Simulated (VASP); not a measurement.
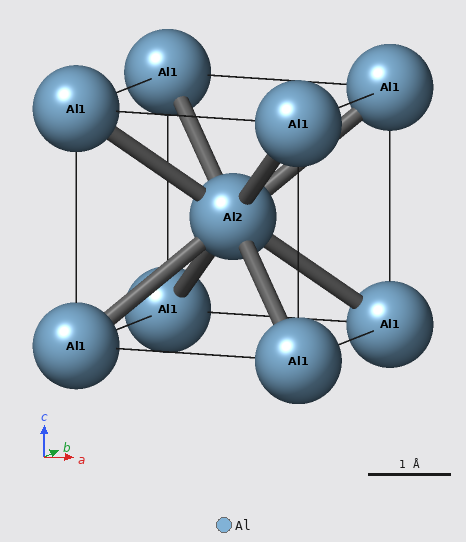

Figure 1. The structure as given in the input (ball-and-stick view of the cell of the calculation, seen slightly off an axis; atoms are numbered from 1 in the order of the input). Near neighbours in the crystal (not all of them lie inside the picture): Al has 8 Al at 2.56 Å.

## Optical-spectrum calculation of Al (part 1 of 4)

The run: optical-spectrum calculation of Al (Im-3m, 2 atoms in the cell). Method and program: Kohn-Sham DFT of a periodic cell, AM05, VASP PAW PBE potentials, gw, light, spin-polarised (VASP 6.6.1).

The structure derives from a Materials Project entry. It belongs to a series of runs on one base structure; here: volume scaled by 0.8.

**INCAR**
```
SYSTEM = Al
PREC = Accurate
ENCUT = 550
EDIFF = 1E-7
ISMEAR = 0
SIGMA = 0.05
LREAL = .False.
LASPH = .True.
NELM = 60
ALGO = Fast
ISIF = 2
LWAVE = .False.
LCHARG = .False.
ISPIN = 2
MAGMOM = -0.45 -0.23
LORBIT = 11
GGA = AM
LOPTICS = .True.
NBANDS = 27
NEDOS = 1000
CSHIFT = 0.1
```

**KPOINTS**
```
Automatic mesh
0
Gamma
  9 9 9
  0 0 0
```

**POSCAR**
```
Al
 1.0000000000000000
     2.9543131599999999    0.0000000000000000    0.0000000000000000
     0.0000000000000000    2.9543131599999999    0.0000000000000000
     0.0000000000000000    0.0000000000000000    2.9543131599999999
 Al 
   2
Cartesian
  0.0000000000000000  0.0000000000000000  0.0000000000000000
  1.4771565799999999  1.4771565799999999  1.4771565799999999
```

Launched with:
```bash
ase convert -i cif -o vasp Al.cif POSCAR
cat potpaw_PBE.64/Al_GW/POTCAR > POTCAR
mpirun -np 1 vasp_std > vasp.out
```

**OSZICAR**
```
N       E                     dE             d eps       ncg     rms          rms(c)
DAV:   1     0.642355203042E+01    0.64236E+01   -0.24628E+03  4180   0.174E+02
DAV:   2    -0.711283027903E+01   -0.13536E+02   -0.12979E+02  4765   0.460E+01
DAV:   3    -0.731616101970E+01   -0.20333E+00   -0.20232E+00  4688   0.401E+00
DAV:   4    -0.731703475716E+01   -0.87374E-03   -0.87359E-03  4575   0.285E-01
DAV:   5    -0.731705001079E+01   -0.15254E-04   -0.15254E-04  4575   0.358E-02    0.178E+00
RMM:   6    -0.729610114462E+01    0.20949E-01   -0.32861E-03  3916   0.176E-01    0.954E-01
RMM:   7    -0.725638664627E+01    0.39714E-01   -0.73865E-03  4114   0.235E-01    0.222E-01
RMM:   8    -0.725655686850E+01   -0.17022E-03   -0.16543E-03  4586   0.117E-01    0.108E-01
RMM:   9    -0.725665414092E+01   -0.97272E-04   -0.25392E-04  4867   0.475E-02    0.212E-02
RMM:  10    -0.725666379762E+01   -0.96567E-05   -0.59788E-05  4918   0.222E-02    0.970E-03
RMM:  11    -0.725666413313E+01   -0.33551E-06   -0.96474E-06  4920   0.854E-03    0.409E-03
RMM:  12    -0.725666513790E+01   -0.10048E-05   -0.73024E-07  4842   0.248E-03    0.107E-03
RMM:  13    -0.725666520889E+01   -0.70994E-07   -0.76366E-08  3572   0.800E-04
   1 F= -.72566652E+01 E0= -.72558144E+01  d E =-.170156E-02  mag=     0.0002
 imaginary and real dielectric function
```

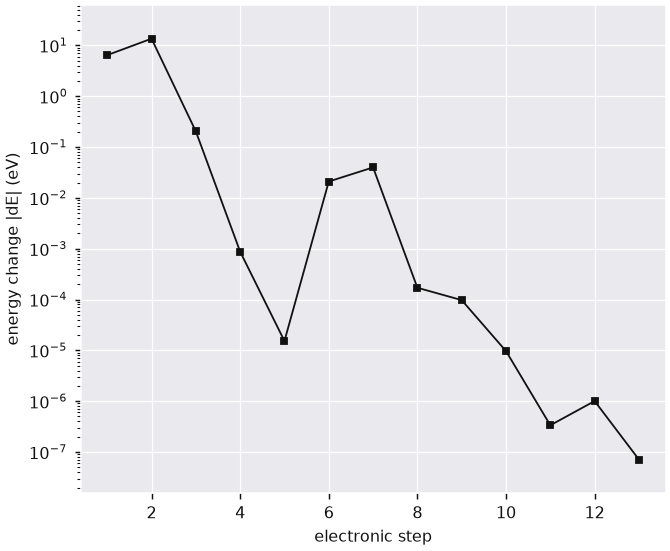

Figure 2. Convergence of the self-consistent field: energy change |dE| against the electronic step. It takes 13 electronic steps. The density is held fixed in the first few steps, and dE rises again when its update begins.

**Parts of OUTCAR**
```
SYSTEM = Al
   PREC = Accurate
   ENCUT = 550
   EDIFF = 1E-7
   ISMEAR = 0
   LREAL = .False.
   LASPH = .True.
   NELM = 60
   ISIF = 2
   ISPIN = 2
   LORBIT = 11
   GGA = AM

 ion  position               nearest neighbor table
   1  0.000  0.000  0.000-
   2  0.500  0.500  0.500-

  LATTYP: Found a simple cubic cell.
 ALAT       =     2.9543131600

  Lattice vectors:

 A1 = (   2.9543131600,   0.0000000000,   0.0000000000)
 A2 = (   0.0000000000,   2.9543131600,   0.0000000000)
 A3 = (   0.0000000000,   0.0000000000,   2.9543131600)

Analysis of symmetry for initial positions (statically):
=====================================================================
 Subroutine PRICEL returns following result:

  LATTYP: Found a body centered cubic cell.
 ALAT       =     2.9543131600

  Lattice vectors:

 A1 = (   1.4771565800,   1.4771565800,  -1.4771565800)
 A2 = (  -1.4771565800,   1.4771565800,   1.4771565800)
 A3 = (   1.4771565800,  -1.4771565800,   1.4771565800)

   2 primitive cells build up your supercell.

 Routine SETGRP: Setting up the symmetry group for a
 simple cubic supercell.

 Subroutine GETGRP returns: Found 48 space group operations
 (whereof 48 operations were pure point group operations)
 out of a pool of 48 trial point group operations.

The static configuration has the point symmetry O_h .

Analysis of symmetry for dynamics (positions and initial velocities):
=====================================================================
 Subroutine PRICEL returns following result:

  LATTYP: Found a body centered cubic cell.
 ALAT       =     2.9543131600

  Lattice vectors:

 A1 = (   1.4771565800,   1.4771565800,  -1.4771565800)
 A2 = (  -1.4771565800,   1.4771565800,   1.4771565800)
 A3 = (   1.4771565800,  -1.4771565800,   1.4771565800)

   2 primitive cells build up your supercell.

 Routine SETGRP: Setting up the symmetry group for a
 simple cubic supercell.

 Subroutine GETGRP returns: Found 48 space group operations
 (whereof 48 operations were pure point group operations)
 out of a pool of 48 trial point group operations.

The dynamic configuration has the point symmetry O_h .

Analysis of structural, dynamic, and magnetic symmetry:
=====================================================================
 Subroutine PRICEL returns:
 Original cell was already a primitive cell.

 Routine SETGRP: Setting up the symmetry group for a
 simple cubic supercell.

 Subroutine GETGRP returns: Found 48 space group operations
 (whereof 48 operations were pure point group operations)
 out of a pool of 48 trial point group operations.

The overall configuration has the point symmetry O_h .

 Subroutine INISYM returns: Found 48 space group operations
 (whereof 48 operations are pure point group operations),
 and found     1 'primitive' translations

----------------------------------------------------------------------------------------

                                     Primitive cell

  volume of cell :      25.7851

  direct lattice vectors                    reciprocal lattice vectors
     2.954313160  0.000000000  0.000000000     0.338488151  0.000000000  0.000000000
     0.000000000  2.954313160  0.000000000     0.000000000  0.338488151  0.000000000
     0.000000000  0.000000000  2.954313160     0.000000000  0.000000000  0.338488151

  length of vectors
     2.954313160  2.954313160  2.954313160     0.338488151  0.338488151  0.338488151

  position of ions in fractional coordinates (direct lattice)
     0.000000000  0.000000000  0.000000000
     0.500000000  0.500000000  0.500000000

  ion indices of the primitive-cell ions
   primitive index   ion index
                 1           1
                 2           2

----------------------------------------------------------------------------------------

 KPOINTS: Automatic mesh

Automatic generation of k-mesh.
 Grid dimensions read from file:
 generate k-points for:    9    9    9

 Generating k-lattice:

  Cartesian coordinates                     Fractional coordinates (reciprocal lattice)
     0.037609795  0.000000000  0.000000000     0.111111111  0.000000000  0.000000000
     0.000000000  0.037609795  0.000000000     0.000000000  0.111111111  0.000000000
     0.000000000  0.000000000  0.037609795     0.000000000  0.000000000  0.111111111

  Length of vectors
     0.037609795  0.037609795  0.037609795

  Shift w.r.t. Gamma in fractional coordinates (k-lattice)
     0.000000000  0.000000000  0.000000000

 Subroutine IBZKPT returns following result:
 ===========================================

 Found     35 irreducible k-points:

 Following reciprocal coordinates:
            Coordinates               Weight
  0.000000  0.000000  0.000000      1.000000
  0.111111  0.000000  0.000000      6.000000
  0.222222  0.000000  0.000000      6.000000
  0.333333  0.000000  0.000000      6.000000
  0.444444  0.000000  0.000000      6.000000
  0.111111  0.111111  0.000000     12.000000
  0.222222  0.111111  0.000000     24.000000
  0.333333  0.111111  0.000000     24.000000
  0.444444  0.111111  0.000000     24.000000
  0.222222  0.222222  0.000000     12.000000
  0.333333  0.222222  0.000000     24.000000
  0.444444  0.222222  0.000000     24.000000
  0.333333  0.333333  0.000000     12.000000
  0.444444  0.333333  0.000000     24.000000
  0.444444  0.444444  0.000000     12.000000
  0.111111  0.111111  0.111111      8.000000
  0.222222  0.111111  0.111111     24.000000
  0.333333  0.111111  0.111111     24.000000
  0.444444  0.111111  0.111111     24.000000
  0.222222  0.222222  0.111111     24.000000
  0.333333  0.222222  0.111111     48.000000
  0.444444  0.222222  0.111111     48.000000
  0.333333  0.333333  0.111111     24.000000
  0.444444  0.333333  0.111111     48.000000
  0.444444  0.444444  0.111111     24.000000
  0.222222  0.222222  0.222222      8.000000
  0.333333  0.222222  0.222222     24.000000
  0.444444  0.222222  0.222222     24.000000
  0.333333  0.333333  0.222222     24.000000
  0.444444  0.333333  0.222222     48.000000
  0.444444  0.444444  0.222222     24.000000
  0.333333  0.333333  0.333333      8.000000
  0.444444  0.333333  0.333333     24.000000
  0.444444  0.444444  0.333333     24.000000
  0.444444  0.444444  0.444444      8.000000
   k-points           NKPTS =     35   k-points in BZ     NKDIM =     35   number of bands    NBANDS=     27
   number of dos      NEDOS =   1000   number of ions     NIONS =      2
   total plane-waves  NPLWV =  13824
   dimension x,y,z NGX =    24 NGY =   24 NGZ =   24
   dimension x,y,z NGXF=    48 NGYF=   48 NGZF=   48
   ions per type =               2
   NGX,Y,Z   is equivalent  to a cutoff of  13.51, 13.51, 13.51 a.u.
   NGXF,Y,Z  is equivalent  to a cutoff of  27.01, 27.01, 27.01 a.u.
 SYSTEM =  Al
   PREC   = accura    normal or accurate (medium, high low for compatibility)
   ISTART =      0    job   : 0-new  1-cont  2-samecut
   ICHARG =      2    charge: 1-file 2-atom 10-const
   ISPIN  =      2    spin polarized calculation?
   LNONCOLLINEAR =      F non collinear calculations
   LSORBIT =      F    spin-orbit coupling
   LASPH  =      T    aspherical Exc in radial PAW
   ENCUT  =  550.0 eV  40.42 Ry    6.36 a.u.   5.65  5.65  5.65*2*pi/ulx,y,z
   NELM   =     60;   NELMIN=  2; NELMDL= -5     # of ELM steps
   EDIFF  = 0.1E-06   stopping-criterion for ELM
   LREAL  =      F    real-space projection
   EDIFFG = 0.1E-05   stopping-criterion for IOM
   NSW    =      0    number of steps for IOM
   IBRION =     -1    ionic relax: 0-MD 1-quasi-New 2-CG
   NFREE  =      0    steps in history (QN), initial steepest desc. (CG)
   ISIF   =      2    stress and relaxation
   ISYM   =      2    0-nonsym 1-usesym 2-fastsym
   POTIM  = 0.5000    time-step for ionic-motion
   TEBEG  =    0.0;   TEEND  =   0.0 temperature during run
   PSTRESS=    0.0 pullay stress
   NELECT =       6.0000    total number of electrons
   NUPDOWN=      -1.0000    fix difference up-down
   EMIN   =  10.00;   EMAX   =-10.00  energy-range for DOS
   EFERMI =   0.00;   METHOD = LEGACY
   ISMEAR =     0;   SIGMA  =   0.05  broadening in eV -4-tet -1-fermi 0-gaus
   EFERMI_NEDOS =   21; number of points for ismear=-14 and -15
   IALGO  =     68    algorithm
   IMIX   =      4    mixing-type and parameters
     AMIX     =   0.40;   BMIX     =  1.00
     AMIX_MAG =   1.60;   BMIX_MAG =  1.00
  volume/ion in A,a.u.               =      12.89        87.00
  Fermi-wavevector in a.u.,A,eV,Ry     =   1.006936  1.902834 13.795232  1.013921
  Thomas-Fermi vector in A             =   2.139710
   LORBIT       =     11    0 simple, 1 ext, 2 COOP (PROOUT), +10 PAW based schemes
   GGA     = AM    functional components
   LHFCALC =     F    Hartree Fock is set to
   AEXX    =    0.0000 exact exchange contribution
   IVDW    =     0    specifies the selected vdW correction
   LEPSILON=     F    determine dielectric tensor
   LRPA    =     F    only Hartree local field effects (RPA)
 spin polarized calculation
 RMM-DIIS sequential band-by-band and
 Gauss-broadening in eV      SIGMA  =   0.05
  energy-cutoff  :      550.00
  volume of cell :       25.79
 maximum number of plane-waves:       768
 NGX is ok and might be reduce to    24
   NGX = 11   NGY = 11   NGZ = 11

 number of electron       6.0000000 magnetization       0.0084800

 number of electron       6.0000000 magnetization      -0.0003500

 Free energy of the ion-electron system (eV)
  ---------------------------------------------------
  ext. energy  EPLUGINS =         0.00000000
  ---------------------------------------------------
  free energy    TOTEN  =        -7.25666521 eV

  energy without entropy =       -7.25496365  energy(sigma->0) =       -7.25581443

 E-fermi :   9.2646     XC(G=0): -11.1872     alpha+bet :-17.4371

 val. band max:        9.1976706700   @ k =   0.4444   0.2222   0.0000
 cond. band min:       9.2867863700   @ k =   0.4444   0.2222   0.2222
 fundamental gap:      0.0891156999
 Fermi energy:         9.2645982750

 spin component 1

 k-point     1 :       0.0000    0.0000    0.0000
  band No.  band energies     occupation
      1      -3.7804      1.00000
      2      11.5576      0.00000
      3      11.5576      0.00000
      4      11.5576      0.00000
      5      11.6823      0.00000
      6      11.6823      0.00000
      7      18.1756      0.00000
      8      24.0339      0.00000
      9      24.0339      0.00000
     10      24.0339      0.00000
     11      27.4760      0.00000
     12      27.4760      0.00000
     13      27.9089      0.00000
     14      27.9089      0.00000
     15      27.9089      0.00000

 k-point     2 :       0.1111    0.0000    0.0000
  band No.  band energies     occupation
      1      -3.5718      1.00000
      2       8.7402      1.00000
      3      11.7312      0.00000
      4      11.7312      0.00000
      5      11.8923      0.00000
      6      14.2147      0.00000
      7      18.9754      0.00000
      8      22.5165      0.00000
      9      22.5165      0.00000
     10      24.2387      0.00000
     11      24.9507      0.00000
     12      26.0691      0.00000
     13      28.5159      0.00000
     14      28.5159      0.00000
     15      29.1362      0.00000

 k-point     3 :       0.2222    0.0000    0.0000
  band No.  band energies     occupation
      1      -2.9484      1.00000
      2       5.9810      1.00000
      3      12.2531      0.00000
      4      12.2531      0.00000
      5      12.5221      0.00000
      6      16.0367      0.00000
      7      20.1100      0.00000
      8      20.1100      0.00000
      9      21.4297      0.00000
     10      21.9072      0.00000
     11      24.3045      0.00000
     12      24.8524      0.00000
     13      29.1448      0.00000
     14      29.1448      0.00000
     15      30.4073      0.00000

 k-point     4 :       0.3333    0.0000    0.0000
  band No.  band energies     occupation
      1      -1.9171      1.00000
      2       3.4874      1.00000
      3      13.1257      0.00000
      4      13.1257      0.00000
      5      13.5710      0.00000
      6      17.4704      0.00000
      7      17.8640      0.00000
      8      17.8640      0.00000
      9      19.2142      0.00000
     10      22.4596      0.00000
     11      24.9019      0.00000
     12      25.8729      0.00000
     13      29.9443      0.00000
     14      29.9443      0.00000
     15      31.3058      0.00000

 k-point     5 :       0.4444    0.0000    0.0000
  band No.  band energies     occupation
      1      -0.4890      1.00000
      2       1.3197      1.00000
      3      14.3521      0.00000
      4      14.3521      0.00000
      5      15.0379      0.00000
      6      15.9337      0.00000
      7      15.9337      0.00000
      8      16.9205      0.00000
      9      18.9749      0.00000
     10      20.6514      0.00000
     11      27.2959      0.00000
     12      28.5435      0.00000
     13      29.1129      0.00000
     14      31.0148      0.00000
     15      31.0148      0.00000

 [... the levels of 29 k-points are left out ...]

 k-point    35 :       0.4444    0.4444    0.4444
  band No.  band energies     occupation
      1       5.6904      1.00000
      2       6.9912      1.00000
      3       6.9912      1.00000
      4       8.6412      1.00000
      5       8.6992      1.00000
      6       8.6992      1.00000
      7      11.7576      0.00000
      8      12.2246      0.00000
      9      33.2007      0.00000
     10      33.2007      0.00000
     11      33.6202      0.00000
     12      33.6202      0.00000
     13      33.9698      0.00000
     14      34.8393      0.00000
     15      34.8393      0.00000
 Fermi energy:         9.2645982750

 spin component 2

 k-point     1 :       0.0000    0.0000    0.0000
  band No.  band energies     occupation
      1      -3.7806      1.00000
      2      11.5574      0.00000
      3      11.5574      0.00000
      4      11.5574      0.00000
      5      11.6821      0.00000
      6      11.6821      0.00000
      7      18.1754      0.00000
      8      24.0337      0.00000
      9      24.0337      0.00000
     10      24.0337      0.00000
     11      27.4757      0.00000
     12      27.4757      0.00000
     13      27.9087      0.00000
     14      27.9087      0.00000
     15      27.9087      0.00000

 k-point     2 :       0.1111    0.0000    0.0000
  band No.  band energies     occupation
      1      -3.5721      1.00000
      2       8.7399      1.00000
      3      11.7310      0.00000
      4      11.7310      0.00000
      5      11.8921      0.00000
      6      14.2145      0.00000
      7      18.9752      0.00000
      8      22.5163      0.00000
      9      22.5163      0.00000
     10      24.2385      0.00000
     11      24.9505      0.00000
     12      26.0689      0.00000
     13      28.5157      0.00000
     14      28.5157      0.00000
     15      29.1360      0.00000

 k-point     3 :       0.2222    0.0000    0.0000
  band No.  band energies     occupation
      1      -2.9487      1.00000
      2       5.9808      1.00000
      3      12.2528      0.00000
      4      12.2528      0.00000
      5      12.5218      0.00000
      6      16.0365      0.00000
      7      20.1098      0.00000
      8      20.1098      0.00000
      9      21.4295      0.00000
     10      21.9070      0.00000
     11      24.3043      0.00000
     12      24.8522      0.00000
     13      29.1446      0.00000
     14      29.1446      0.00000
     15      30.4071      0.00000

 k-point     4 :       0.3333    0.0000    0.0000
  band No.  band energies     occupation
      1      -1.9173      1.00000
      2       3.4871      1.00000
      3      13.1254      0.00000
      4      13.1254      0.00000
      5      13.5708      0.00000
      6      17.4702      0.00000
      7      17.8638      0.00000
      8      17.8638      0.00000
      9      19.2140      0.00000
     10      22.4594      0.00000
     11      24.9017      0.00000
     12      25.8727      0.00000
     13      29.9441      0.00000
     14      29.9441      0.00000
     15      31.3056      0.00000
```

Timing: the VASP run behind this (2 atoms in its input) took 28 s (wall time) on one MPI rank of Intel Xeon Platinum 8488C (Sapphire Rapids). The host was shared with other jobs.
